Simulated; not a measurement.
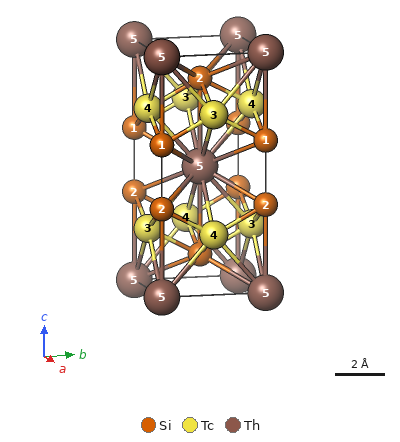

Figure 1. The structure as given in the input (ball-and-stick view of the cell 2 times as large as that of the calculation, set on its symmetry axes, seen slightly off an axis; atoms are numbered from 1 in the order of the input).

## Geometry relaxation, with input and output: ThTc2Si2 (part 1 of 2)

- system: ThTc2Si2 (I4/mmm, 5 atoms in the cell)
- method: DFT PBEsol, scalar-relativistic, plane waves, PAW, no spin polarisation

The structure derives from a Materials Project entry. Figures and captions count atoms from 1; the log counts them from 0 in places.

Input
```yaml
crystal:
  lattice:
    - [-2.2085657007, 2.2085657007, 5.016636074]
    - [2.2085657007, -2.2085657007, 5.016636074]
    - [2.2085657007, 2.2085657007, -5.016636074]
  atoms:
    - { symbol: Si, position: [0.63352559, 0.63352559, 0.0] }
    - { symbol: Si, position: [0.36647441, 0.36647441, 0.0] }
    - { symbol: Tc, position: [0.25, 0.75, 0.5] }
    - { symbol: Tc, position: [0.75, 0.25, 0.5] }
    - { symbol: Th, position: [0.0, 0.0, 0.0] }
basis:
  ecutwfc: 600
  ecutrho_ratio: 5
kpoints:
  mp_grid: { grid: [6, 6, 6] }
hamiltonian:
  xc: pbesol
scf:
  occupations: { method: gaussian, width: 0.05 }
output:
  forces: true
  stress: true
  eigenvalues: true
relax:
  f_tol: 0.04
  max_steps: 40
  cell: { stress_tol: 0.4, fix: [volume] }
```

Run on 4 threads of Intel Xeon @ 2.50GHz (Skylake/Cascade Lake), 64 GiB of memory available, shared host.

Launched with:
```bash
dft run input.yaml --threads 4 --pin off --max-ram 8192MiB --backend cpu --events-out ev --progress --plain --runs-dir out
```

Log
```
Engine: dft, x86_64-unknown-linux-gnu
Pseudopotentials: kind: paw
Pseudopotential: Si, paw, valence charge 4, recommended cutoff 420 eV (normal), Si.paw
Pseudopotential: Tc, paw, valence charge 15, recommended cutoff 500 eV (normal), Tc.paw
Pseudopotential: Th, paw, valence charge 12, recommended cutoff 420 eV (normal), Th.paw
Functional definition: PBEsol
  exchange = pbesol_x
  correlation = pbesol_c
Crystal: 5 atoms, lattice volume = 97.880 Å³
Basis set: ecut = 600 eV, 3253 PW (Γ), exchange–correlation on 108×108×108 points (8 copies of the dense FFT grid, shifted against one another)
Bands: 30, of which v1, the nominal top of the filled ones, is band 25 counted from 1 (24 counted from 0)
Symmetry: 16 space group operations
Space group: I4/mmm (ITA 139), of the structure as read, at distance tolerance 4.6e-5 Å
k-points: 30 of 216
Non-local potential: Si, projectors of the file, l = 0: 2, l = 1: 2, l = 2: 2
Non-local potential: Tc, projectors of the file, l = 0: 3, l = 1: 3, l = 2: 2, l = 3: 2
Non-local potential: Th, projectors of the file, l = 0: 3, l = 1: 2, l = 2: 2, l = 3: 3
PAW form: soft (Blöchl's): semilocal exchange-correlation on the pseudo side does not see the compensation charge
PAW frozen core: Si, regenerated for the run's functional, and the local potential with it (the file was generated under x = pbe(κ = 0.804, μ = 0.2195149727645171), c = pbe(β = 0.06672455060314922))
PAW frozen core: Tc, regenerated for the run's functional, and the local potential with it (the file was generated under x = pbe(κ = 0.804, μ = 0.2195149727645171), c = pbe(β = 0.06672455060314922))
PAW frozen core: Th, regenerated for the run's functional, and the local potential with it (the file was generated under x = pbe(κ = 0.804, μ = 0.2195149727645171), c = pbe(β = 0.06672455060314922))
PAW one-centre angular grid: Si, 110 points (default); XC on 64 Gauss nodes
PAW one-centre angular grid: Tc, 590 points (default); XC on 64 Gauss nodes
PAW one-centre angular grid: Th, 590 points (default); XC on 64 Gauss nodes
Initial density: superposition of atomic densities (chi_scale 0.1, normalization cell, long waves kept (reshape's long-wave potential 0.00 eV rms))
Initial wavefunctions: pseudopotential atomic-orbital guess
Functional: x = pbesol(κ = 0.804, μ = 0.12345679012345678), c = pbesol(β = 0.046)
SCF iter   1: F=—  HF=-24978.109790 eV  |F-HF|=—  |Δ(HF+E_count)|=         —  Δρ=3.96e-2  dr2=3.13e0  ethr=3.10e-3  ⟨swp⟩=5.6  Hψ=3589  notcnv=0
preconditioner: auto → Kerker (q_TF=auto, 2.439 Å⁻¹)  [metal: Δε(μ)=0.005 eV  Ē_g=7.285 eV  σ=0.050 eV  W_gap=0.06  n_scr=30 (ndim 8)  ℏωp=21.2 eV  f_vac=0.000  D(μ)=3.36/eV (n_scr^D=30)]
SCF iter   2: F=—  HF=-24977.579879 eV  |F-HF|=—  |Δ(HF+E_count)|=   5.30e-1  Δρ=2.34e-2  dr2=1.19e0  ethr=3.10e-3  ⟨swp⟩=2.5  Hψ=1280  notcnv=0  defer=24
SCF iter   3: F=—  HF=-24977.271501 eV  |F-HF|=—  |Δ(HF+E_count)|=   3.08e-1  Δρ=4.49e-3  dr2=2.09e-2  ethr=2.39e-3  ⟨swp⟩=3.7  Hψ=2024  notcnv=0  defer=22
SCF iter   4: F=—  HF=-24977.269810 eV  |F-HF|=—  |Δ(HF+E_count)|=   1.69e-3  Δρ=1.93e-3  dr2=1.24e-2  ethr=4.18e-5  ⟨swp⟩=3.7  Hψ=1933  notcnv=0  defer=22
SCF iter   5: F=—  HF=-24977.268435 eV  |F-HF|=—  |Δ(HF+E_count)|=   1.37e-3  Δρ=4.58e-4  dr2=4.89e-4  ethr=2.48e-5  ⟨swp⟩=2.0  Hψ=1113  notcnv=0  defer=22
SCF iter   6: F=—  HF=-24977.268373 eV  |F-HF|=—  |Δ(HF+E_count)|=   6.26e-5  Δρ=1.19e-4  dr2=1.74e-5  ethr=9.79e-7  ⟨swp⟩=2.0  Hψ=1315  notcnv=0  defer=22
SCF iter   7: F=—  HF=-24977.268202 eV  |F-HF|=—  |Δ(HF+E_count)|=   1.71e-4  Δρ=2.75e-5  dr2=8.66e-7  ethr=3.47e-8  ⟨swp⟩=2.1  Hψ=1369  notcnv=0  defer=22
SCF iter   8: F=—  HF=-24977.268201 eV  |F-HF|=—  |Δ(HF+E_count)|=   1.83e-7  Δρ=1.08e-5  dr2=1.41e-7  ethr=2.00e-10  ⟨swp⟩=11.3  Hψ=4760  notcnv=0
SCF iter   9: F=-24977.268201 eV  HF=-24977.268201 eV  |F-HF|=1.11e-8  |Δ(HF+E_count)|=   2.12e-8  Δρ=2.63e-6  dr2=1.34e-8  ethr=2.00e-10  ⟨swp⟩=4.2  Hψ=2910  notcnv=0
SCF 1 converged in 9 iterations: F = -24977.268201 eV  dr2 = 1.34e-8
  greatest PAW one-centre occupation: 0.990 electrons in one spin orbital (limit 2), on the Tc atom at site 3 (counted from 0), in its partial waves of l = 0
relax step   1: F+E_penalty+E_count = -24977.26820135 eV  Δ(F+E_penalty+E_count) = +0.000e0 eV  max|allowed force component| = 5.398e-1 eV/Å  Δτ_max = 0.0000 Å  P = -16.642 GPa  Ω = 97.880 Å³  fix = [volume]  reactions: volume -16.642 GPa  (9 SCF iters, dr2 threshold 1.00e-7 eV, accepted)
Basis set: ecut = 600 eV, 3301 PW (Γ), exchange–correlation on 108×108×108 points (8 copies of the dense FFT grid, shifted against one another)
Initial density: handed on by an earlier stage of this run
Initial wavefunctions: those handed on with the density
iter 1 solved again at ethr=1.24e-5 eV; its pass at ethr=3.10e-3 eV (dr2=6.22e-3 eV) is discarded
SCF iter   1: F=—  HF=-24977.317744 eV  |F-HF|=—  |Δ(HF+E_count)|=         —  Δρ=2.52e-3  dr2=6.82e-3  ethr=1.24e-5  ⟨swp⟩=1.8  Hψ=5916  notcnv=0
preconditioner: auto → Kerker (q_TF=auto, 2.439 Å⁻¹)  [metal: Δε(μ)=0.016 eV  Ē_g=7.047 eV  σ=0.050 eV  W_gap=0.17  n_scr=30 (ndim 8)  ℏωp=21.2 eV  f_vac=0.000  D(μ)=6.12/eV (n_scr^D=68)]
SCF iter   2: F=—  HF=-24977.316290 eV  |F-HF|=—  |Δ(HF+E_count)|=   1.45e-3  Δρ=1.30e-3  dr2=1.88e-3  ethr=1.24e-5  ⟨swp⟩=1.0  Hψ=900  notcnv=0
SCF iter   3: F=—  HF=-24977.315743 eV  |F-HF|=—  |Δ(HF+E_count)|=   5.47e-4  Δρ=2.20e-4  dr2=4.81e-5  ethr=3.75e-6  ⟨swp⟩=2.0  Hψ=1229  notcnv=0
SCF iter   4: F=—  HF=-24977.315563 eV  |F-HF|=—  |Δ(HF+E_count)|=   1.80e-4  Δρ=4.95e-5  dr2=4.02e-6  ethr=9.62e-8  ⟨swp⟩=2.4  Hψ=1325  notcnv=0
SCF iter   5: F=—  HF=-24977.315563 eV  |F-HF|=—  |Δ(HF+E_count)|=   3.83e-7  Δρ=2.10e-5  dr2=5.57e-7  ethr=8.04e-9  ⟨swp⟩=2.0  Hψ=1373  notcnv=0
SCF iter   6: F=-24977.315563 eV  HF=-24977.315563 eV  |F-HF|=2.67e-8  |Δ(HF+E_count)|=   9.94e-8  Δρ=4.27e-6  dr2=3.89e-8  ethr=1.00e-9  ⟨swp⟩=7.2  Hψ=3774  notcnv=0
the search or the solves at the SCF's close seem to have found levels that the self-consistency loop had missed (the run counts 1). By its estimate they hold under 1e-12 electrons; where the run keeps them, the occupations were computed again with them
SCF 2 converged in 6 iterations: F = -24977.315563 eV  dr2 = 3.89e-8
relax step   2: F+E_penalty+E_count = -24977.31556287 eV  Δ(F+E_penalty+E_count) = -4.736e-2 eV  max|allowed force component| = 2.031e-1 eV/Å  Δτ_max = 0.0328 Å  P = -15.484 GPa  Ω = 97.880 Å³  fix = [volume]  reactions: volume -15.484 GPa  (6 SCF iters, dr2 threshold 5.00e-7 eV, accepted)
Basis set: ecut = 600 eV, 3285 PW (Γ), exchange–correlation on 108×108×108 points (8 copies of the dense FFT grid, shifted against one another)
iter 1 solved again at ethr=1.85e-5 eV; its pass at ethr=3.10e-3 eV (dr2=9.23e-3 eV) is discarded
SCF iter   1: F=—  HF=-24977.323216 eV  |F-HF|=—  |Δ(HF+E_count)|=         —  Δρ=1.86e-3  dr2=9.30e-3  ethr=1.85e-5  ⟨swp⟩=1.3  Hψ=5149  notcnv=0
preconditioner: auto → Kerker (q_TF=auto, 2.439 Å⁻¹)  [metal: Δε(μ)=0.017 eV  Ē_g=7.057 eV  σ=0.050 eV  W_gap=0.19  n_scr=30 (ndim 8)  ℏωp=21.2 eV  f_vac=0.000  D(μ)=5.52/eV (n_scr^D=52)]
SCF iter   2: F=—  HF=-24977.322174 eV  |F-HF|=—  |Δ(HF+E_count)|=   1.04e-3  Δρ=6.86e-4  dr2=1.07e-3  ethr=1.85e-5  ⟨swp⟩=1.5  Hψ=928  notcnv=0
SCF iter   3: F=—  HF=-24977.321972 eV  |F-HF|=—  |Δ(HF+E_count)|=   2.02e-4  Δρ=2.16e-4  dr2=8.57e-5  ethr=2.14e-6  ⟨swp⟩=2.3  Hψ=1215  notcnv=0
SCF iter   4: F=—  HF=-24977.321783 eV  |F-HF|=—  |Δ(HF+E_count)|=   1.89e-4  Δρ=4.12e-5  dr2=2.00e-6  ethr=1.71e-7  ⟨swp⟩=2.0  Hψ=1236  notcnv=0
iter 5 did not close the SCF: its close was put off for the readings that it lacked (scf_convergence_deferred on its scf_iter line)
SCF iter   5: F=-24977.321783 eV  HF=-24977.321783 eV  |F-HF|=3.29e-8  |Δ(HF+E_count)|=   4.96e-7  Δρ=1.19e-5  dr2=1.11e-7  ethr=3.99e-9  ⟨swp⟩=2.0  Hψ=1314  notcnv=0
SCF iter   6: F=-24977.321783 eV  HF=-24977.321783 eV  |F-HF|=2.48e-9  |Δ(HF+E_count)|=   1.67e-8  Δρ=2.26e-6  dr2=5.46e-9  ethr=2.22e-10  ⟨swp⟩=4.1  Hψ=3753  notcnv=0
SCF 3 converged in 6 iterations: F = -24977.321783 eV  dr2 = 5.46e-9
relax step   3: F+E_penalty+E_count = -24977.32178254 eV  Δ(F+E_penalty+E_count) = -6.220e-3 eV  max|allowed force component| = 4.163e-2 eV/Å  Δτ_max = 0.0220 Å  P = -14.794 GPa  Ω = 97.880 Å³  energy of the carried Pulay correction = +9.891e-19 eV  fix = [volume]  reactions: volume -14.794 GPa  (6 SCF iters, dr2 threshold 5.00e-7 eV, accepted)
iter 1 solved again at ethr=7.27e-6 eV; its pass at ethr=3.10e-3 eV (dr2=3.63e-3 eV) is discarded
SCF iter   1: F=—  HF=-24977.322928 eV  |F-HF|=—  |Δ(HF+E_count)|=         —  Δρ=1.10e-3  dr2=3.58e-3  ethr=7.27e-6  ⟨swp⟩=2.2  Hψ=4661  notcnv=0
preconditioner: auto → Kerker (q_TF=auto, 2.439 Å⁻¹)  [metal: Δε(μ)=0.017 eV  Ē_g=7.060 eV  σ=0.050 eV  W_gap=0.19  n_scr=30 (ndim 8)  ℏωp=21.2 eV  f_vac=0.000  D(μ)=5.10/eV (n_scr^D=36)]
SCF iter   2: F=—  HF=-24977.322586 eV  |F-HF|=—  |Δ(HF+E_count)|=   3.42e-4  Δρ=3.53e-4  dr2=3.85e-4  ethr=7.17e-6  ⟨swp⟩=1.6  Hψ=939  notcnv=0
SCF iter   3: F=—  HF=-24977.322539 eV  |F-HF|=—  |Δ(HF+E_count)|=   4.73e-5  Δρ=1.14e-4  dr2=3.43e-5  ethr=7.70e-7  ⟨swp⟩=2.2  Hψ=1115  notcnv=0
SCF iter   4: F=—  HF=-24977.322356 eV  |F-HF|=—  |Δ(HF+E_count)|=   1.83e-4  Δρ=2.50e-5  dr2=1.48e-6  ethr=6.86e-8  ⟨swp⟩=2.0  Hψ=1247  notcnv=0
iter 5 did not close the SCF: its close was put off for the readings that it lacked (scf_convergence_deferred on its scf_iter line)
SCF iter   5: F=-24977.322356 eV  HF=-24977.322356 eV  |F-HF|=6.53e-8  |Δ(HF+E_count)|=   2.82e-7  Δρ=7.78e-6  dr2=9.17e-8  ethr=2.96e-9  ⟨swp⟩=2.0  Hψ=1296  notcnv=0
SCF iter   6: F=-24977.322356 eV  HF=-24977.322356 eV  |F-HF|=3.38e-10  |Δ(HF+E_count)|=   1.10e-8  Δρ=1.18e-6  dr2=1.20e-9  ethr=1.83e-10  ⟨swp⟩=3.8  Hψ=3632  notcnv=0
SCF 4 converged in 6 iterations: F = -24977.322356 eV  dr2 = 1.20e-9
relax step   4: F+E_penalty+E_count = -24977.32235591 eV  Δ(F+E_penalty+E_count) = -5.734e-4 eV  max|allowed force component| = 7.852e-3 eV/Å  Δτ_max = 0.0075 Å  P = -14.644 GPa  Ω = 97.880 Å³  energy of the carried Pulay correction = +4.945e-19 eV  fix = [volume]  reactions: volume -14.644 GPa  (6 SCF iters, dr2 threshold 1.08e-7 eV, accepted)
Initial wavefunctions: pseudopotential atomic-orbital guess (no wavefunctions were taken with the density)
iter 1 solved again at ethr=4.77e-7 eV; its pass at ethr=3.10e-3 eV (dr2=2.38e-4 eV) is discarded
SCF iter   1: F=—  HF=-24977.322533 eV  |F-HF|=—  |Δ(HF+E_count)|=         —  Δρ=8.16e-6  dr2=6.49e-9  ethr=4.77e-7  ⟨swp⟩=3.2  Hψ=5933  notcnv=0
eigensolver tolerance schedule: the retry pair's looser diagonalisation over-reported the residual by 36723.24 of it (diagonalisation noise at an unbounded share of the residual, at the tolerance the schedule requests for it); recorded, not acted on — ethr = c·dr2/N_el stays at c = 1.0e-1
preconditioner: auto → Kerker (q_TF=auto, 2.439 Å⁻¹)  [metal: Δε(μ)=0.018 eV  Ē_g=7.056 eV  σ=0.050 eV  W_gap=0.19  n_scr=30 (ndim 8)  ℏωp=21.2 eV  f_vac=0.000  D(μ)=5.32/eV (n_scr^D=44)]
SCF iter   2: F=—  HF=-24977.322360 eV  |F-HF|=—  |Δ(HF+E_count)|=   1.73e-4  Δρ=4.18e-6  dr2=1.93e-9  ethr=6.40e-12  ⟨swp⟩=6.6  Hψ=5755  notcnv=0
iter 3 did not close the SCF: its close was put off for the readings that it lacked (scf_convergence_deferred on its scf_iter line)
SCF iter   3: F=-24977.322360 eV  HF=-24977.322360 eV  |F-HF|=5.31e-10  |Δ(HF+E_count)|=   4.88e-9  Δρ=1.37e-6  dr2=3.00e-10  ethr=3.87e-12  ⟨swp⟩=2.6  Hψ=1338  notcnv=0
iter 4 did not close the SCF: its close was put off for the readings that it lacked (scf_convergence_deferred on its scf_iter line)
SCF iter   4: F=-24977.322360 eV  HF=-24977.322360 eV  |F-HF|=4.00e-11  |Δ(HF+E_count)|=  5.78e-10  Δρ=1.58e-7  dr2=4.14e-11  ethr=1.00e-12  ⟨swp⟩=2.4  Hψ=1153  notcnv=0
iter 5 did not close the SCF: its close was put off for the readings that it lacked (scf_convergence_deferred on its scf_iter line)
SCF iter   5: F=-24977.322360 eV  HF=-24977.322360 eV  |F-HF|=7.28e-12  |Δ(HF+E_count)|=  3.64e-12  Δρ=7.75e-8  dr2=6.17e-12  ethr=1.00e-12  ⟨swp⟩=1.0  Hψ=900  notcnv=0
iter 6 did not close the SCF: its close was put off for the readings that it lacked (scf_convergence_deferred on its scf_iter line)
SCF iter   6: F=-24977.322360 eV  HF=-24977.322360 eV  |F-HF|=3.64e-12  |Δ(HF+E_count)|=  7.28e-12  Δρ=1.34e-8  dr2=3.81e-13  ethr=1.00e-12  ⟨swp⟩=1.0  Hψ=900  notcnv=0
SCF iter   7: F=-24977.322360 eV  HF=-24977.322360 eV  |F-HF|=7.28e-12  |Δ(HF+E_count)|=    0.00e0  Δρ=6.83e-9  dr2=6.04e-14  ethr=1.00e-12  ⟨swp⟩=1.1  Hψ=1922  notcnv=0
SCF 5 converged in 7 iterations: F = -24977.322360 eV  dr2 = 6.04e-14
relax step   5: F+E_penalty+E_count = -24977.32235970 eV  Δ(F+E_penalty+E_count) = -3.790e-6 eV  max|allowed force component| = 7.840e-3 eV/Å  Δτ_max = 0.0000 Å  P = -14.644 GPa  Ω = 97.880 Å³  fix = [volume]  reactions: volume -14.644 GPa  stress off target by 9.46e-2 GPa on what of the cell is left free  SCF on the basis re-selected at this cell (its energy is not comparable with the rows above)  (7 SCF iters)
```

Cost: the PBEsol fixed-volume relaxation behind this (5 atoms in its input) took 21 s of wall time on 4 threads of Intel Xeon Platinum 8259CL (Skylake/Cascade Lake). The machine was shared with other jobs. The program was a development build.
